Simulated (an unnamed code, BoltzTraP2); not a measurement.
# Band extrema and thermoelectric coefficients of NaC

Aim: where do the bands of NaC have their extrema, how heavy are electrons and holes, and what Seebeck coefficient follows?

Main program and level: unnamed code; DFT PBE, scalar-relativistic, plane waves, PAW.

### 1. Starting point

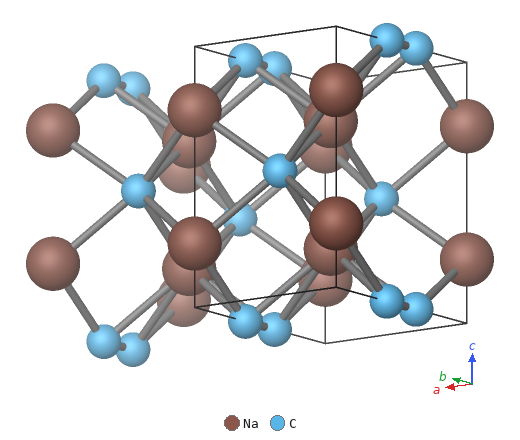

Start, viewed from a free direction; sodium brown, carbon blue. 2×1×1 cells are drawn. This picture shows the conventional cell, with its axes. Some periodic images of atoms are drawn too.

### 2. A first look on a coarse mesh

A coarse mesh with broad smearing shows cheaply whether there is a gap and how far the cell is from rest. The later settings follow from it.

File input.yaml:

```yaml
crystal:
  lattice:
    - [-2.09465, 2.6931, 3.20035]
    - [2.09465, -2.6931, 3.20035]
    - [2.09465, 2.6931, -3.20035]
  atoms:
    - { symbol: Na, position: [0.7554, 0.7554, 0.0] }
    - { symbol: Na, position: [0.2446, 0.2446, 0.0] }
    - { symbol: C, position: [0.6114, 0.0, 0.6114] }
    - { symbol: C, position: [0.3886, 0.0, 0.3886] }
kpoints:
  mp_grid: { grid: [6, 6, 6] }
hamiltonian:
  xc: pbe
scf:
  occupations: { method: gaussian, width: 0.1 }
output:
  forces: true
  stress: true
  eigenvalues: true
```

On the command line:

```sh
$ dft run input.yaml --threads 2 --pin off --max-ram 5120MiB --backend cpu --events-out ev --progress --plain --runs-dir out
```

Numbers of over 12 decimals in the logs are rounded to 6 here.

Output:

```text
Engine: dft, aarch64-unknown-linux-gnu
Pseudopotentials: kind: paw
Pseudopotential: Na, paw, valence charge 9, recommended cutoff 420 eV (normal), Na.paw
Pseudopotential: C, paw, valence charge 4, recommended cutoff 420 eV (normal), C.paw
Functional definition: PBE
  parameter kappa = 0.804
  parameter beta = 0.066725
  exchange = pbe_x(kappa = kappa, mu = beta*pi^2/3)
  correlation = pbe_c(beta = beta)
Crystal: 4 atoms, lattice volume = 72.214 Å³
Basis set: ecut = 420 eV, 1385 PW (Γ), exchange–correlation on 64×64×64 points (8 copies of the dense FFT grid, shifted against one another)
Bands: 17, of which v1, the nominal top of the filled ones, is band 13 counted from 1 (12 counted from 0)
Symmetry: 8 space group operations
Space group: Immm (ITA 71), of the structure as read, at distance tolerance 4.2e-5 Å
k-points: 46 of 216
Non-local potential: Na, projectors of the file, l = 0: 3, l = 1: 2, l = 2: 1
Non-local potential: C, projectors of the file, l = 0: 2, l = 1: 2, l = 2: 1
PAW form: soft (Blöchl's): semilocal exchange-correlation on the pseudo side does not see the compensation charge
PAW one-centre angular grid: Na, 110 points (default); XC on 64 Gauss nodes
PAW one-centre angular grid: C, 110 points (default); XC on 64 Gauss nodes
Initial density: superposition of atomic densities (neutral atoms: chi_scale 0, normalization atom), corrected by the library's trained network
Initial wavefunctions: pseudopotential atomic-orbital guess
Functional: x = pbe(κ = 0.804, μ = 0.219515), c = pbe(β = 0.066725)
SCF iter   1: F=—  HF=-3473.663509 eV  |F-HF|=—  |Δ(HF+E_count)|=         —  Δρ=1.31e-3  dr2=1.69e-3  ethr=1.77e-3  ⟨swp⟩=4.8  Hψ=3298  notcnv=0
preconditioner: auto → none  [insulator: Δε(μ)=3.664 eV  Ē_g=19.955 eV  σ=0.100 eV  W_gap=1.00  n_scr=14 (ndim 8)  ℏωp=20.5 eV  f_vac=0.139  D(μ)=0.00/eV (n_scr^D=0)  ε∞_Penn≈2.1]
SCF iter   2: F=—  HF=-3473.667147 eV  |F-HF|=—  |Δ(HF+E_count)|=   3.64e-3  Δρ=6.12e-4  dr2=2.07e-4  ethr=6.51e-6  ⟨swp⟩=3.2  Hψ=1935  notcnv=0
SCF iter   3: F=—  HF=-3473.668523 eV  |F-HF|=—  |Δ(HF+E_count)|=   1.38e-3  Δρ=2.44e-4  dr2=4.41e-5  ethr=7.96e-7  ⟨swp⟩=2.0  Hψ=1000  notcnv=0
SCF iter   4: F=—  HF=-3473.668911 eV  |F-HF|=—  |Δ(HF+E_count)|=   3.88e-4  Δρ=4.93e-5  dr2=1.66e-6  ethr=1.70e-7  ⟨swp⟩=2.0  Hψ=1012  notcnv=0
SCF iter   5: F=—  HF=-3473.668912 eV  |F-HF|=—  |Δ(HF+E_count)|=   8.37e-7  Δρ=1.28e-5  dr2=1.02e-7  ethr=6.38e-9  ⟨swp⟩=2.1  Hψ=1262  notcnv=0
SCF iter   6: F=-3473.668913 eV  HF=-3473.668913 eV  |F-HF|=3.97e-8  |Δ(HF+E_count)|=   4.88e-7  Δρ=3.03e-6  dr2=5.59e-9  ethr=3.85e-10  ⟨swp⟩=6.4  Hψ=3202  notcnv=0
SCF 1 converged in 6 iterations: F = -3473.668913 eV  dr2 = 5.59e-9
  greatest PAW one-centre occupation: 0.999 electrons in one spin orbital (limit 2), on the Na atom at site 1 (counted from 0), in its partial waves of l = 0
SCF converged after 6 iterations
Free energy (F): -3473.668913 eV
Harris-Foulkes:  -3473.668913 eV  (|F-HF|=3.97e-8)
Internal energy: -3473.668913 eV  (E = F + TS)
E sigma→0 (E₀):  -3473.668913 eV
Fermi energy:    3.141450 eV
--- Per-component energies (eV) ---
  E_band       = -465.483570
  E_kinetic    = 417.794147
  E_local      = -2991.718437  (includes V_loc(G=0)·N_el)
  E_nonlocal   = 287.755352
  E_hartree    = 1065.624399
  E_xc         = -173.580261
  E_vxc        = -218.246760  (∫ρ·V_xc dr)
  E_paw        = -724.395424  (= ΣΔE_a)
  E_vpaw       = -92.315152  (= ΣTr[D̂ρ^β])
  E_aug_tail   = -0.000053  (compensation charges beyond the density's cutoff)
  E_ewald      = -1355.148637
  E_smearing   = -0.000000  (= −TS)
  E_closure    = 0.000000  (closes the sum)
  Σ components = -3473.668913   (vs F -3473.668913, Δ=0.00e0)
--- Forces (eV/Å), atoms counted from 1 ---
  atom   1  Na    -0.00000000     0.00000000     0.00656269
  atom   2  Na     0.00000000     0.00000000    -0.00656269
  atom   3  C     -0.00000000     5.62328484     0.00000000
  atom   4  C      0.00000000    -5.62328484    -0.00000000
  max |Σ_I F_I| component: 5.38e-17 eV/Å
--- Stress (GPa, compression-positive) ---
       -0.372973       0.000000       0.000000
        0.000000      14.740076      -0.000000
        0.000000      -0.000000      -0.584640
  P = ⅓ Tr σ = 4.5942 GPa (45.942 kbar)
--- Band table (eV; the first three rows and the last of 46) ---
  k-point 0: bands = [... 9 lower, -1.0650, -0.2761, 0.3227, 0.4157, 6.0449, 7.0435, 7.5865, 10.3931]
  k-point 1: bands = [... 9 lower, -1.3226, -0.1432, 0.2450, 0.5800, 6.1752, 6.6531, 7.5237, 10.4313]
  k-point 2: bands = [... 9 lower, -1.5721, -0.2619, 0.1027, 1.0531, 5.4881, 6.3607, 8.3459, 10.6190]
  k-point 45: bands = [... 9 lower, -1.5726, -0.6707, 0.2033, 0.8985, 7.0811, 8.2775, 8.5591, 8.5603]
```

Run time: 1.1 s. Hardware: 2 threads of Arm Neoverse V2, shared host; peak memory 0.33 GiB.

The column dr2 measures how far the density is from self-consistency, as an energy; F and HF (Harris–Foulkes) agree once it is small.

Numbers from this step:

```
free energy                         : -3473.6689 eV
pressure                            : 4.594 GPa
energy per atom                     : -868.4172 eV
volume per atom                     : 18.05 Å³
VBM k                               : 0.1667, 0.1667, 0.3333
CBM k                               : 0, 0, -0.5
gap on the ground-state mesh        : 3.676 eV
direct gap on the ground-state mesh : 3.702 eV
```

Force by atom:

| atom | x (eV/Å) | y (eV/Å) | z (eV/Å) | size |
| --- | --- | --- | --- | --- |
| Na1 | 0.00 | 0.00 | 0.01 | 0.01 |
| Na2 | 0.00 | 0.00 | -0.01 | 0.01 |
| C3 | 0.00 | 5.62 | 0.00 | 5.62 |
| C4 | 0.00 | -5.62 | 0.00 | 5.62 |

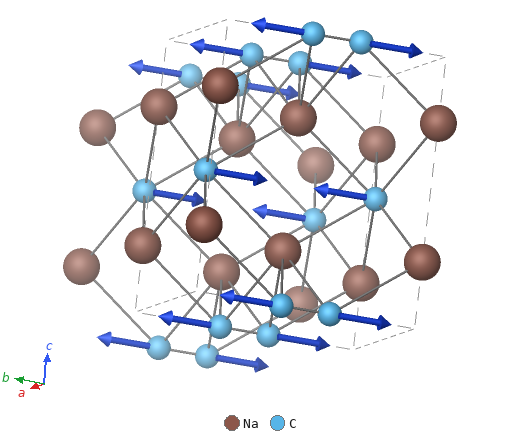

Force as arrows, the longest 5.62 eV/Å. 2×1×1 conventional cells are drawn. Some periodic images of atoms are drawn too.

The cell starts compressed (4.6 GPa), and the mesh shows a gap of 3.68 eV.

### 3. Rough relaxation

The start is far from rest, so a rough relaxation on the coarse mesh comes first.

input.yaml: that of step 2 with these lines changed.

```diff
@@ -20 +20,6 @@
   eigenvalues: true
+relax:
+  adjacent_minimum: "off"
+  f_tol: 0.05
+  max_steps: 80
+  cell: { stress_tol: 0.5 }
```

Output:

```text
[...]
Crystal: 4 atoms, lattice volume = 72.214 Å³
Basis set: ecut = 420 eV, 1385 PW (Γ), exchange–correlation on 64×64×64 points (8 copies of the dense FFT grid, shifted against one another)
Bands: 17, of which v1, the nominal top of the filled ones, is band 13 counted from 1 (12 counted from 0)
Symmetry: 8 space group operations
[...]
k-points: 46 of 216
[...]
SCF iter   1: F=—  HF=-3473.663509 eV  |F-HF|=—  |Δ(HF+E_count)|=         —  Δρ=1.31e-3  dr2=1.69e-3  ethr=1.77e-3  ⟨swp⟩=4.8  Hψ=3298  notcnv=0
[...]
SCF iter   6: F=-3473.668913 eV  HF=-3473.668913 eV  |F-HF|=3.97e-8  |Δ(HF+E_count)|=   4.88e-7  Δρ=3.03e-6  dr2=5.59e-9  ethr=3.85e-10  ⟨swp⟩=6.4  Hψ=3202  notcnv=0
SCF 1 converged in 6 iterations: F = -3473.668913 eV  dr2 = 5.59e-9
[...]
relax step   1: F+E_penalty+E_count = -3473.66891279 eV  Δ(F+E_penalty+E_count) = +0.000e0 eV  max|allowed force component| = 5.623e0 eV/Å  Δτ_max = 0.0000 Å  P = +4.594 GPa  Ω = 72.214 Å³  (6 SCF iters, dr2 threshold 1.00e-7 eV, accepted)
Crystal: 4 atoms, lattice volume = 71.698 Å³
[...]
iter 1 solved again at ethr=2.70e-4 eV; its pass at ethr=3.10e-3 eV (dr2=7.01e-2 eV) is discarded
[...]
SCF iter   6: F=-3473.830504 eV  HF=-3473.830504 eV  |F-HF|=1.69e-8  |Δ(HF+E_count)|=   3.38e-7  Δρ=5.33e-6  dr2=7.65e-9  ethr=8.78e-10  ⟨swp⟩=2.6  Hψ=2858  notcnv=0
SCF 2 converged in 6 iterations: F = -3473.830504 eV  dr2 = 7.65e-9
relax step   2: F+E_penalty+E_count = -3473.83050353 eV  Δ(F+E_penalty+E_count) = -1.616e-1 eV  max|allowed force component| = 5.800e-1 eV/Å  Δτ_max = 0.0243 Å  P = +0.738 GPa  Ω = 71.698 Å³  energy of the carried Pulay correction = +4.895e-4 eV  (6 SCF iters, dr2 threshold 4.00e-7 eV, accepted)
Crystal: 4 atoms, lattice volume = 72.160 Å³
Basis set: ecut = 420 eV, 1389 PW (Γ), exchange–correlation on 64×64×64 points (8 copies of the dense FFT grid, shifted against one another)
[...]
SCF iter   5: F=-3473.832613 eV  HF=-3473.832613 eV  |F-HF|=2.30e-8  |Δ(HF+E_count)|=   1.20e-7  Δρ=5.74e-6  dr2=1.62e-8  ethr=1.54e-9  ⟨swp⟩=5.0  Hψ=3128  notcnv=0
SCF 3 converged in 5 iterations: F = -3473.832613 eV  dr2 = 1.62e-8
relax step   3: F+E_penalty+E_count = -3473.83261313 eV  Δ(F+E_penalty+E_count) = -2.110e-3 eV  max|allowed force component| = 8.253e-2 eV/Å  Δτ_max = 0.0037 Å  P = +0.095 GPa  Ω = 72.160 Å³  energy of the carried Pulay correction = +5.118e-5 eV  (5 SCF iters, dr2 threshold 4.00e-7 eV, accepted)
[...]
relax step   4: F+E_penalty+E_count = -3473.83261760 eV  Δ(F+E_penalty+E_count) = -4.475e-6 eV  max|allowed force component| = 6.237e-3 eV/Å  Δτ_max = 0.0046 Å  P = -0.003 GPa  Ω = 72.237 Å³  energy of the carried Pulay correction = -2.138e-5 eV  (4 SCF iters, dr2 threshold 4.00e-7 eV, accepted)
[...]
SCF iter   4: F=-3473.832669 eV  HF=-3473.832665 eV  |F-HF|=4.18e-6  |Δ(HF+E_count)|=   4.04e-5  Δρ=9.94e-6  dr2=2.16e-9  ethr=1.54e-11  ⟨swp⟩=3.0  Hψ=3012  notcnv=0
SCF 5 converged in 4 iterations: F = -3473.832669 eV  dr2 = 2.16e-9
relax step   5: F+E_penalty+E_count = -3473.83266934 eV  Δ(F+E_penalty+E_count) = -5.174e-5 eV  max|allowed force component| = 6.627e-3 eV/Å  Δτ_max = 0.0000 Å  P = -0.012 GPa  Ω = 72.237 Å³  stress off target by 1.82e-2 GPa  SCF on the basis re-selected at this cell (its energy is not comparable with the rows above)  (4 SCF iters)
basis re-selected at this cell: Δ(F+E_penalty+E_count) = -5.174e-5 eV, ΔP = -0.009 GPa vs the last step (what re-selecting the basis moved, of the pressure what is left beyond the Pulay correction that the steps carried, after the strain that the cell walked since its last selection, with what the two solves' SCF thresholds leave and, on support functions, any second-order correction that the steps lacked; it is no m [...]
SCF converged after 4 iterations
Free energy (F): -3473.832669 eV
[...]
Internal energy: -3473.832669 eV  (E = F + TS)
E sigma→0 (E₀):  -3473.832669 eV
Fermi energy:    3.064117 eV
[...]
--- Forces (eV/Å), atoms counted from 1 ---
  atom   1  Na     0.00000000     0.00000000     0.00602922
  atom   2  Na     0.00000000     0.00000000    -0.00602922
  atom   3  C      0.00000000    -0.00662660     0.00000000
  atom   4  C      0.00000000     0.00662660     0.00000000
  max |Σ_I F_I| component: 8.67e-19 eV/Å
--- Stress (GPa, compression-positive) ---
       -0.006425       0.000000       0.000000
        0.000000      -0.018205       0.000000
        0.000000       0.000000      -0.011473
  P = ⅓ Tr σ = -0.0120 GPa (-0.120 kbar)
--- Band table (eV; the first three rows and the last of 46) ---
  k-point 0: bands = [... 9 lower, -1.3343, -0.2268, 0.5487, 0.6431, 5.7148, 7.0265, 7.1534, 10.4319]
  k-point 1: bands = [... 9 lower, -1.5521, -0.0614, 0.4626, 0.7119, 5.8568, 6.4452, 7.3685, 10.4359]
  k-point 2: bands = [... 9 lower, -1.7935, -0.1258, 0.3071, 1.0798, 5.3089, 6.0682, 8.2768, 10.7153]
  k-point 45: bands = [... 9 lower, -1.8413, -0.5190, 0.4111, 0.8821, 7.1396, 8.0501, 8.0562, 8.3113]
--- Relaxed structure (4 steps of the walk, 4 accepted, 1 SCFs on fresh bases) ---
  F+E_penalty+E_count = -3473.83266934 eV   max|allowed force component| = 6.627e-3 eV/Å   (the final SCF, on the basis selected at the relaxed cell)
  cell:  # Å, volume = 72.2366 Å³
    - [-2.088012, 2.714741, 3.185929]
    - [2.088012, -2.714741, 3.185929]
    - [2.088012, 2.714741, -3.185929]
  atoms:
    - { symbol: Na, position: [0.754840, 0.754840, 0] }
    - { symbol: Na, position: [0.245160, 0.245160, 0] }
    - { symbol: C, position: [0.616207, 0, 0.616207] }
    - { symbol: C, position: [0.383793, 0, 0.383793] }
```

Elapsed: 6.4 s, on 2 threads; peak memory 0.34 GiB; 12 s of CPU time.

Step by step:

| step | energy less that of the first step (eV) | largest force component (eV/Å) | pressure (GPa) | volume (Å³) |
| --- | --- | --- | --- | --- |
| 1 | 0.0000 | 5.6233 | 4.59 | 72.21 |
| 2 | -0.1616 | 0.5800 | 0.74 | 71.70 |
| 3 | -0.1637 | 0.0825 | 0.10 | 72.16 |
| 4 | -0.1637 | 0.0062 | 0.00 | 72.24 |
| 5* | -0.1638 | 0.0066 | -0.01 | 72.24 |

Relaxation steps marked * repeat the geometry before them on a plane-wave basis chosen anew for their cell, so energy and pressure can jump there.

The run keeps the 8 symmetry operations that it works with, so distortions that break them were not tested.

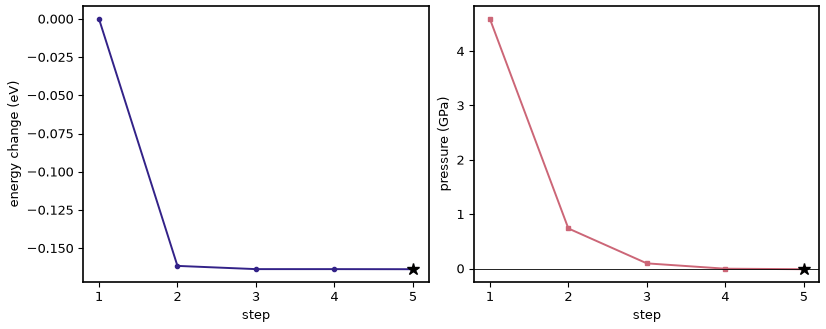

Energy and pressure along the relaxation. Stars mark steps on a basis chosen anew.

| conventional cell, symmetrised | before | after | change |
| --- | --- | --- | --- |
| a (Å) | 4.189 | 4.176 | -0.3 % |
| b (Å) | 5.386 | 5.429 | +0.8 % |
| c (Å) | 6.401 | 6.372 | -0.5 % |
| volume (Å³/atom) | 18.05 | 18.06 | +0.0 % |

The atoms that moved most (Å, as changes of fractional coordinates times the final cell):

| atom | dx | dy | dz | length |
| --- | --- | --- | --- | --- |
| C4 | 0.000 | -0.026 | 0.000 | 0.026 |
| C3 | 0.000 | 0.026 | 0.000 | 0.026 |

Final coordinates:

```cif
data_structure
_symmetry_space_group_name_H-M 'P 1'
_symmetry_Int_Tables_number 1
_cell_length_a 4.6776
_cell_length_b 4.6776
_cell_length_c 4.6776
_cell_angle_alpha 126.976
_cell_angle_beta 109.046
_cell_angle_gamma 94.140
_cell_volume 72.24
loop_
_atom_site_label
_atom_site_type_symbol
_atom_site_fract_x
_atom_site_fract_y
_atom_site_fract_z
_atom_site_occupancy
Na1 Na 0.75484 0.75484 0.00000 1
Na2 Na 0.24516 0.24516 0.00000 1
C3 C 0.61621 0.00000 0.61621 1
C4 C 0.38379 0.00000 0.38379 1
```

Numbers from this step:

- free energy: -3473.8327 eV
- pressure: -0.01203 GPa
- energy per atom: -868.4582 eV
- volume per atom: 18.06 Å³
- gap on the ground-state mesh: 3.508 eV
- direct gap on the ground-state mesh: 3.533 eV

The relaxation ends with a largest force component of 0.0066 eV/Å and a pressure of -0.01 GPa.

(Continued in part 2 of 3.)

[Launcher and loader lines and one remark on files are left out of these logs.]

[Logs are printed without paths, hosts, clocks, repeated set-up lines and the standing remarks that a program may print on its own settings, such as how far it seeks lower states.]

[Hosts, paths, dates, database ids (printed as entryN), source tags and the programs' standing remarks are cut or masked in the printed files.]
